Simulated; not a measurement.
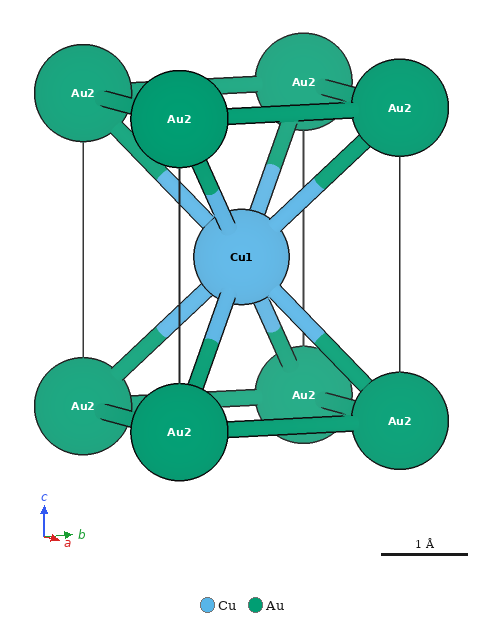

**Figure 1.** The structure as given in the input (ball-and-stick view of the cell of the calculation, seen slightly off an axis; atoms are numbered from 1 in the order of the input). An atom can appear more than once, as a periodic image.

**Run report: CuAu, single-point calculation**

CuAu (P4/mmm, 2 atoms in the cell), computed with DFT, r2SCAN, plane waves, PAW, no spin polarisation.

The structure derives from an entry of the Crystallography Open Database. Figures and captions count atoms from 1; the log counts them from 0 in places.

### The program's output
```
Au: output.efg is read without spin–orbit coupling, which moves field gradients at and beside such atoms by some per cent and up to a factor of two; PAW files take it under magnetization.noncollinear and magnetization.spin_orbit
Engine: dft, x86_64-unknown-linux-gnu
Pseudopotentials: kind: paw
Pseudopotential: Cu, paw, valence charge 19, recommended cutoff 500 eV (meta_gga), Cu.paw
Pseudopotential: Au, paw, valence charge 19, recommended cutoff 500 eV (meta_gga), Au.paw
Functional definition: r2SCAN
  parameter k0 = 0.174
  parameter k1 = 0.065
  parameter a1 = 4.9479
  exchange = r2scan_x(k0 = k0, k1 = k1, a1 = a1)
  correlation = r2scan_c
Crystal: 2 atoms, lattice volume = 28.773 Å³
Basis set: ecut = 500 eV, 741 PW (Γ), exchange–correlation on 96×96×108 points (64 copies of the dense FFT grid, shifted against one another)
Bands: 23, of which v1, the nominal top of the filled ones, is band 19 counted from 1 (18 counted from 0)
Symmetry: 1 space group operations
k-points: 846 of 1690 (time reversal used)
Non-local potential: Cu, projectors of the file, l = 0: 3, l = 1: 2, l = 2: 3, l = 3: 1
Non-local potential: Au, projectors of the file, l = 0: 3, l = 1: 2, l = 2: 2, l = 3: 1
PAW form: soft (Blöchl's): semilocal exchange-correlation on the pseudo side does not see the compensation charge
PAW frozen core: Cu, regenerated for the run's functional (the file was generated under x = pbe(κ = 0.804, μ = 0.2195149727645171), c = pbe(β = 0.06672455060314922))
PAW frozen core: Au, regenerated for the run's functional (the file was generated under x = pbe(κ = 0.804, μ = 0.2195149727645171), c = pbe(β = 0.06672455060314922))
PAW one-centre angular grid: Cu, 590 points (default); XC on 160 Gauss nodes
PAW one-centre angular grid: Au, 590 points (default); XC on 160 Gauss nodes
Initial density: superposition of atomic densities (neutral atoms: chi_scale 0, normalization atom), corrected by the library's trained network
Initial wavefunctions: pseudopotential atomic-orbital guess
Functional: x = r2scan, c = r2scan; τ floored in thin density (d = 2e-4 eV/Å³)
SCF iter   1: F=—  HF=-19794.877236 eV  |F-HF|=—  |Δ(HF+E_count)|=         —  Δρ=3.16e-2  dr2=1.70e-1  dr2_τ=6.93e-3  ethr=1.77e-3  ⟨swp⟩=5.3  Hψ=73908  notcnv=0
preconditioner: auto → Kerker (q_TF=auto, 2.858 Å⁻¹)  [metal: Δε(μ)=0.078 eV  Ē_g=11.448 eV  σ=0.050 eV  W_gap=0.37  n_scr=14 (ndim 8)  ℏωp=32.5 eV  f_vac=0.000  D(μ)=0.41/eV (n_scr^D=0)]
SCF iter   2: F=—  HF=-19794.865656 eV  |F-HF|=—  |Δ(HF+E_count)|=   1.16e-2  Δρ=1.42e-2  dr2=4.12e-2  dr2_τ=2.08e-3  ethr=4.47e-4  ⟨swp⟩=2.1  Hψ=35501  notcnv=0  defer=56
SCF iter   3: F=—  HF=-19794.853743 eV  |F-HF|=—  |Δ(HF+E_count)|=   1.19e-2  Δρ=9.69e-3  dr2=1.75e-2  dr2_τ=5.99e-4  ethr=1.08e-4  ⟨swp⟩=2.0  Hψ=36924  notcnv=0  defer=56
SCF iter   4: F=—  HF=-19794.851423 eV  |F-HF|=—  |Δ(HF+E_count)|=   2.32e-3  Δρ=3.21e-3  dr2=2.22e-3  dr2_τ=6.11e-5  ethr=4.61e-5  ⟨swp⟩=1.1  Hψ=26321  notcnv=0  defer=56
SCF iter   5: F=—  HF=-19794.851307 eV  |F-HF|=—  |Δ(HF+E_count)|=   1.16e-4  Δρ=9.64e-4  dr2=2.10e-4  dr2_τ=5.42e-6  ethr=5.84e-6  ⟨swp⟩=2.1  Hψ=24870  notcnv=0  defer=56
SCF iter   6: F=—  HF=-19794.851463 eV  |F-HF|=—  |Δ(HF+E_count)|=   1.56e-4  Δρ=2.82e-4  dr2=2.15e-5  dr2_τ=1.34e-6  ethr=5.53e-7  ⟨swp⟩=2.0  Hψ=28380  notcnv=0  defer=56
SCF iter   7: F=—  HF=-19794.851472 eV  |F-HF|=—  |Δ(HF+E_count)|=   8.94e-6  Δρ=1.09e-4  dr2=3.05e-6  dr2_τ=6.53e-8  ethr=5.66e-8  ⟨swp⟩=2.0  Hψ=27830  notcnv=0  defer=56
SCF iter   8: F=—  HF=-19794.851475 eV  |F-HF|=—  |Δ(HF+E_count)|=   3.30e-6  Δρ=2.18e-5  dr2=1.75e-7  dr2_τ=4.95e-9  ethr=8.03e-9  ⟨swp⟩=2.0  Hψ=28426  notcnv=0  defer=56
SCF iter   9: F=-19794.851475 eV  HF=-19794.851475 eV  |F-HF|=2.44e-9  |Δ(HF+E_count)|=   1.43e-7  Δρ=5.55e-6  dr2=1.20e-8  dr2_τ=4.66e-10  ethr=2.63e-10  ⟨swp⟩=9.2  Hψ=131365  notcnv=0
SCF 1 converged in 9 iterations: F = -19794.851475 eV  dr2 = 1.20e-8
  greatest PAW one-centre occupation: 1.003 electrons in one spin orbital (limit 2), on the Au atom at site 1 (counted from 0), in its partial waves of l = 0
```

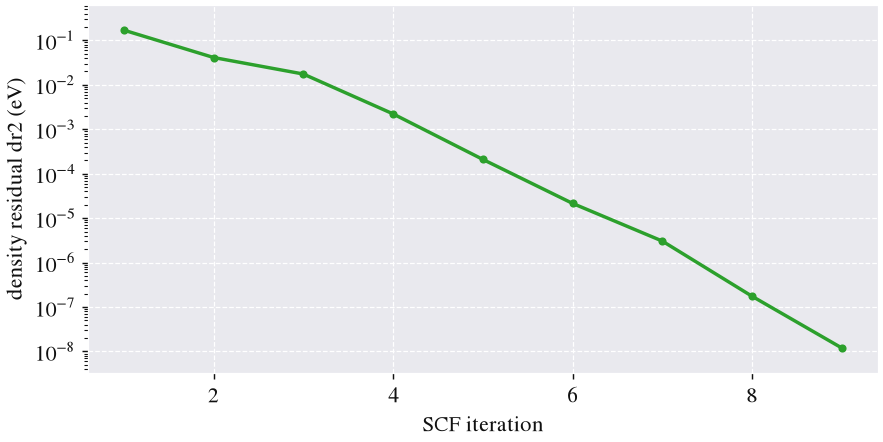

**Figure 2.** Convergence of the self-consistent field: density residual dr2 against the SCF iteration. The residual falls at every step.

```
NSCF: frozen V_eff on 41 k-points
SCF converged after 9 iterations
Free energy (F): -19794.851475 eV
Harris-Foulkes:  -19794.851475 eV  (|F-HF|=2.44e-9)
Internal energy: -19794.847574 eV  (E = F + TS)
E sigma→0 (E₀):  -19794.849525 eV
Entropy (-TS):   -0.003902 eV (-1.951 meV/atom)
Fermi energy:    19.179690 eV
--- Per-component energies (eV) ---
  E_band       = -593.507757
  E_kinetic    = 905.297908
  E_local      = -5876.239325  (includes V_loc(G=0)·N_el)
  E_nonlocal   = 476.346759
  E_hartree    = 2589.221282
  E_xc         = -301.776927
  E_vxc        = -431.122018  (∫ρ·V_xc dr)
  E_paw        = -11414.283089  (= ΣΔE_a)
  E_vpaw       = -876.024456  (= ΣTr[D̂ρ^β])
  E_aug_tail   = 0.000858  (compensation charges beyond the density's cutoff)
  E_vtau       = 29.789180  (kinetic-family band-sum trace: ∫τ·v_τ [+ j·A + Jᵃ·Aᵃ] dr)
  E_ewald      = -6172.937608
  E_core_change = -0.477432  (= ΣΔE_core)
  E_smearing   = -0.003902  (= −TS)
  E_closure    = -0.000000  (closes the sum)
  Σ components = -19794.851475   (vs F -19794.851475, Δ=0.00e0)
--- Forces (eV/Å), atoms counted from 1 ---
  atom   1  Cu    -0.00000001     0.00000000    -0.00000002
  atom   2  Au    -0.00000001     0.00000001    -0.00000002
  max |Σ_I F_I| component: 4.75e-8 eV/Å
--- Stress (GPa, compression-positive) ---
        1.662745       0.000000       0.000000
        0.000000       1.662745       0.000000
        0.000000       0.000000       1.628550
  P = ⅓ Tr σ = 1.6513 GPa (16.513 kbar)
--- PAW observables at the nuclei: V_zz in 10²¹ V/m², potentials from the cell's mean, atoms counted from 1 ---
  atom   1  Cu V_zz =    -1.207908   η = 0.0000   by run symmetry: not_imposed
            electrostatic potential = -3767.912756 V   contact ρ = 147412.931893 e/Å³
  atom   2  Au V_zz =    +6.167379   η = 0.0000   by run symmetry: not_imposed
            electrostatic potential = -16459.796715 V   contact ρ = 13072926.799608 e/Å³
--- Band table (eV; the first three rows and the last of 846) ---
  k-point 0: bands = ["-97.0013", "-89.0055", "-52.8464", "-52.8352", "-52.8352", "-39.8352", "-39.7767", "-39.7767", "8.9281", "12.0798", "12.2799", "14.7852", "14.7852", "15.8707", "16.1478", "16.8379", "17.3141", "17.5627", "17.5627", "21.3389", "27.6753", "29.6763", "29.6763"]
  k-point 1: bands = ["-97.0013", "-89.0055", "-52.8464", "-52.8352", "-52.8352", "-39.8358", "-39.7767", "-39.7767", "9.0557", "12.1027", "12.3268", "14.8091", "14.8091", "15.8897", "16.1128", "16.8025", "17.2921", "17.4840", "17.4840", "20.5484", "28.6559", "29.9232", "29.9232"]
  k-point 2: bands = ["-97.0013", "-89.0055", "-52.8465", "-52.8352", "-52.8352", "-39.8374", "-39.7767", "-39.7767", "9.4227", "12.1645", "12.4597", "14.8773", "14.8773", "15.9426", "16.0196", "16.6948", "17.2315", "17.2774", "17.2774", "18.9673", "30.6327", "30.6327", "30.8010"]
  k-point 845: bands = ["-97.0000", "-88.9981", "-52.8538", "-52.8446", "-52.8348", "-39.9517", "-39.8194", "-39.7730", "12.1751", "12.9340", "13.4891", "14.1150", "15.0685", "15.2510", "16.1809", "16.2582", "16.8034", "16.9938", "18.0246", "19.3599", "27.0387", "28.5993", "31.8539"]
```

### File rho_z.tsv
```
# z_ang	rho[e/angstrom^3]
# format = dft-planar-average/11
# lattice	2.800000000	0.000000000	0.000000000
# lattice	0.000000000	2.800000000	0.000000000
# lattice	0.000000000	0.000000000	3.670000000
# sites	2
# site	29	1.400000000	1.400000000	1.835000000
# site	79	0.000000000	0.000000000	0.000000000
0.000000	2.186426e0
0.135926	2.078400e0
0.271852	1.791347e0
0.407778	1.409824e0
0.543704	1.019217e0
0.679630	6.879955e-1
0.815556	4.636489e-1
0.951481	3.626055e-1
1.087407	3.638650e-1
1.223333	4.845730e-1
1.359259	8.127979e-1
1.495185	1.482072e0
1.631111	2.473775e0
1.767037	3.306005e0
1.902963	3.306005e0
2.038889	2.473775e0
2.174815	1.482072e0
2.310741	8.127979e-1
2.446667	4.845730e-1
2.582593	3.638650e-1
2.718519	3.626055e-1
2.854444	4.636489e-1
2.990370	6.879955e-1
3.126296	1.019217e0
3.262222	1.409824e0
3.398148	1.791347e0
3.534074	2.078400e0
```

### File v_z.tsv
```
# z_ang	v_es[eV]	v_tot[eV]
# format = dft-planar-average/11
# xc	r2scan
# density_cutoff_ev	2000
# datasets	Cu=:simpson_from_first_knot:soft:shift=0	Au=:simpson_from_first_knot:soft:shift=0
# lattice	2.800000000	0.000000000	0.000000000
# lattice	0.000000000	2.800000000	0.000000000
# lattice	0.000000000	0.000000000	3.670000000
# sites	2
# site	29	1.400000000	1.400000000	1.835000000
# site	79	0.000000000	0.000000000	0.000000000
0.000000	3.549893e0	-1.322911e1
0.135926	3.905594e0	-1.269428e1
0.271852	5.004492e0	-1.108638e1
0.407778	6.879161e0	-8.422992e0
0.543704	9.456300e0	-4.864583e0
0.679630	1.240133e1	-8.697320e-1
0.815556	1.506262e1	2.747168e0
0.951481	1.651482e1	4.895602e0
1.087407	1.616127e1	4.814637e0
1.223333	1.441820e1	2.980629e0
1.359259	1.210371e1	3.579236e-1
1.495185	9.964546e0	-2.233790e0
1.631111	8.453726e0	-4.158162e0
1.767037	7.698684e0	-5.352802e0
1.902963	7.698684e0	-5.352802e0
2.038889	8.453726e0	-4.158162e0
2.174815	9.964546e0	-2.233790e0
2.310741	1.210371e1	3.579237e-1
2.446667	1.441820e1	2.980629e0
2.582593	1.616127e1	4.814637e0
2.718519	1.651482e1	4.895602e0
2.854444	1.506262e1	2.747168e0
2.990370	1.240133e1	-8.697320e-1
3.126296	9.456300e0	-4.864583e0
3.262222	6.879161e0	-8.422992e0
3.398148	5.004492e0	-1.108638e1
3.534074	3.905594e0	-1.269428e1
```

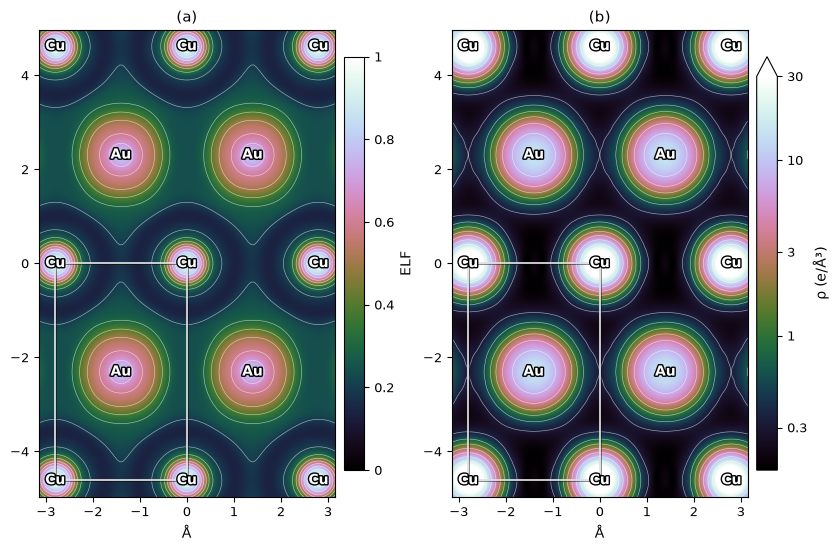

**Figure 3.** (a) ELF; (b) valence pseudo-density on the (011) plane of the conventional cell. The section cuts through Cu and Au sites. Cu–Au (2.70 Å): the density is about 0.3 e/Å³ at the midpoint; the ELF is about 0.25 at the midpoint; no localised pair between them. Cu–Cu (2.80 Å): ρ at the midpoint is about 0.21 e/Å³, with its minimum of 0.17 e/Å³ about 1.6 Å from Cu; the ELF is about 0.20 at the midpoint (no localised pair between them). Au–Au (2.80 Å): ρ is about 0.33 e/Å³ halfway; the ELF is about 0.25 at the midpoint (no localised pair between them). Away from the nuclei the density in this plane falls to 0.17 e/Å³ at its lowest. The strong features right at Cu and Au lie inside the PAW spheres (semicore, d or f shells) and say nothing about bonding. In a PAW calculation such maps are meaningful between the atoms, not at the nuclei.

This output came from the following input.

### Input
```yaml
crystal:
  lattice:
    - [2.8, 0.0, 0.0]
    - [0.0, 2.8, 0.0]
    - [0.0, 0.0, 3.67]
  atoms:
    - { symbol: Cu, position: [0.5, 0.5, 0.5] }
    - { symbol: Au, position: [0.0, 0.0, 0.0] }
  symmetry: { detect: false }
kpoints:
  mp_grid: { grid: [13, 13, 10] }
  band_path:
    path:
      - [0.0, 0.0, 0.0]
      - [0.0, 0.5, 0.0]
      - [0.5, 0.5, 0.0]
      - [0.0, 0.0, 0.0]
      - [0.0, 0.0, 0.5]
      - [0.0, 0.5, 0.5]
      - [0.5, 0.5, 0.5]
      - [0.0, 0.0, 0.5]
      - [0.0, 0.5, 0.0]
    npoints: 5
scf:
  occupations: { method: fermi_dirac, width: 0.05 }
hamiltonian:
  xc: r2scan
  pseudopotentials: { kind: paw }
output:
  forces: true
  stress: true
  eigenvalues: true
  efg: { contact_densities: true }
  write_density: true
  write_potential: true
  elf: true
  volumetric_format: npy
```

Command:
```bash
dft run input.yaml --threads 1 --pin off --max-ram 2048MiB --backend cpu --events-out ev --progress --plain --runs-dir out
```

### Key numbers

- outcome: converged
- space group (tolerance 0.01 Å): P4/mmm (123)
- electrons treated: 38
- free energy: −19794.8515 eV
- Fermi energy: 19.180 eV
- pressure: 1.65 GPa
- largest force (length of the vector): under 0.001 eV/Å
- hardware: 1 thread of Intel Xeon (Granite Rapids), 32 GiB of memory available, shared host
- wall time: 72 s
- peak memory: 1 GiB

Settings chosen away from the usual ones: crystal.symmetry = {"detect": false}. The program warns: the field gradients leave out spin–orbit coupling. Spin–orbit coupling is left out, which matters for Au.
